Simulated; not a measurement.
# Sn(NH2)H3 (SnNH₅): inputs that go wrong

Aim: try 2 inputs for Sn(NH2)H3 (SnNH₅) as typed, read how each ends, and find what has to change.

The runs use an electronic-structure code, Gaussian basis; the settings change from run to run.

2 further runs of the same task are left out: 2 set aside as unsound or not needed. Runs told in other sessions of the task aren't counted.

### 1 The molecule

The structure was relaxed beforehand with r2SCAN-D4 in a triple-zeta def2 set. Sn takes a core potential in def2 sets; no spin-orbit term is included.

7 atoms, charge 0, spin multiplicity 1.

Atoms are counted from 1 here; the program's logs count them from 0.

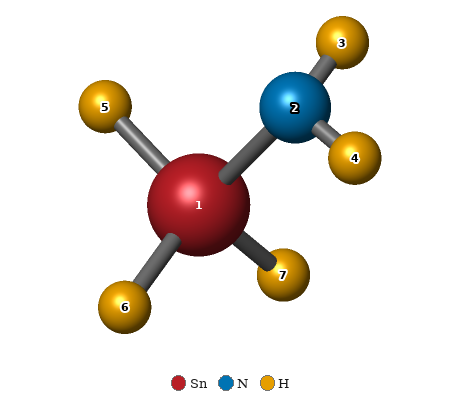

The structure; tin red, nitrogen blue, hydrogen amber; atoms are numbered from 1 in the order of the file.

### 2 Input 1

The input, in.yaml:

```yaml
crystal:
  periodic: [false, false, false]
  atoms:
    - {symbol: Sn, position_ang: [0.011007, 0.021774, -0.801983]}
    - {symbol: N, position_ang: [0.145329, 0.266024, 1.322886]}
    - {symbol: H, position_ang: [0.683694, -0.531226, 1.781571]}
    - {symbol: H, position_ang: [-0.815336, 0.284905, 1.784078]}
    - {symbol: H, position_ang: [1.700985, 0.004107, -1.388163]}
    - {symbol: H, position_ang: [-0.895966, 1.446325, -1.392010]}
    - {symbol: H, position_ang: [-0.829713, -1.491908, -1.306380]}
basis:
  gaussian: {orbitals: def2-mTZVP, fitting: {mean_field: def2-universal-jkfit}, final_grid: {core_spheres: 5, valence_spheres: 4, degree: 11}}
hamiltonian: {xc: {name: HF}}
correlation: {method: mp2, frozen_orbitals: {Sn: 0}}
scf: {omitted_lower_state_checks: [starts]}
```

The run is started by

```
> dft run in.yaml --threads 4 --pin off --events-out ev --progress --plain --max-ram 3916MiB
```

The log of the run:

```text
Functional definition: HF
  name "HF"
  cite "Fock, Z. Phys. 61, 126 (1930) doi:10.1007/BF01340294"
  parent pbe
  exchange = exact_x
  correlation = 0
these checks for a lower state are left out or cut short: starts
Error: "frozen_orbitals" has no count for N
```

It took 0.05 s on 4 threads of Arm Neoverse V2, shared host.

What is wrong: The program refused the input. Frozen orbitals are typed for one element alone, and the program wants a count for each. Its coordinates are also moved off the relaxed structure (shortest distance 1.07 Å, against 1.02 Å), and have to be restored too. To mend it, leave frozen_orbitals out, or give every element a count that its core really has.

### 3 Input 2

The input, in.yaml:

```yaml
crystal:
  periodic: [false, false, false]
  atoms:
    - {symbol: Sn, position_ang: [0.006290, 0.014516, -0.534655]}
    - {symbol: N, position_ang: [0.096886, 0.177349, 0.881924]}
    - {symbol: H, position_ang: [0.390682, -0.303558, 1.018041]}
    - {symbol: H, position_ang: [-0.465906, 0.189936, 1.189385]}
    - {symbol: H, position_ang: [0.971991, 0.002738, -0.793236]}
    - {symbol: H, position_ang: [-0.597311, 0.826472, -0.928006]}
    - {symbol: H, position_ang: [-0.474122, -0.852519, -0.746503]}
basis:
  gaussian: {orbitals: def2-mTZVPP, final_grid: {core_spheres: 8, valence_spheres: 7, degree: 23}}
hamiltonian: {xc: {name: SPW92}}
```

The command is unchanged.

The log of the run:

```text
Functional definition: SPW92
  name "SPW92"
  cite "Dirac, Proc. Camb. Phil. Soc. 26, 376 (1930) doi:10.1017/S0305004100016108"
  cite "Slater, Phys. Rev. 81, 385 (1951) doi:10.1103/PhysRev.81.385"
  cite "Perdew & Wang, Phys. Rev. B 45, 13244 (1992) doi:10.1103/PhysRevB.45.13244"
  exchange = slater_x
  correlation = pw_c
821 factors; their error is unknown
mean field evaluation 1: about -7299.2051 eV, gradient 1.2e2 eV
mean field evaluation 2: about -7234.0195 eV, gradient 1.8e2 eV
mean field evaluation 4: about -7319.1216 eV, gradient 1.2e1 eV
mean field evaluation 8: about -7319.3505 eV, gradient 1.4e-1 eV
mean field evaluation 16: about -7319.3428 eV, gradient 2.7e-5 eV
mean field -7319.34280941 eV, -268.9808870169 hartree, gradient 2.7e-5 eV, S^2 0.000000; 0 other end points of the search recorded, 0 dependent functions left out
reference -7319.34285780 eV, -268.9808887953 hartree; 17, 17 occupied and 68, 68 virtual orbitals, 821 factors
Total energy: -7319.34285780 eV, -268.9808887953 hartree
```

Wall time 0.2 s (4 threads of Arm Neoverse V2, shared host).

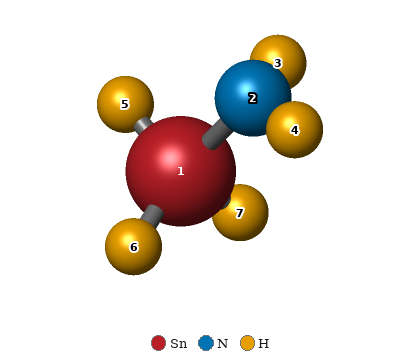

The geometry of this input.

What is wrong: The run converged, but a converged run isn't a right one. The geometry is squeezed well below its size. The shortest distance is 0.58 Å (N2–H3), against 1.02 Å in the relaxed molecule. Its energy is no property of the relaxed molecule. Cure: use the relaxed coordinates.

### 4 Summary

| input | level | ended | cause | time |
| --- | --- | --- | --- | --- |
| 1 | MP2/def2-mTZVP | refused | frozen orbitals are typed for one element alone, and the program wants a count for each | 0.05 s |
| 2 | SPW92/def2-mTZVPP | converged | the geometry is squeezed well below its size | 0.2 s |

In words: 1 refused, 1 converged. A refusal costs next to no computing time. The dangerous case is the input that converges on a wrong geometry, charge, spin, basis or grid: often only a look at the input shows it.
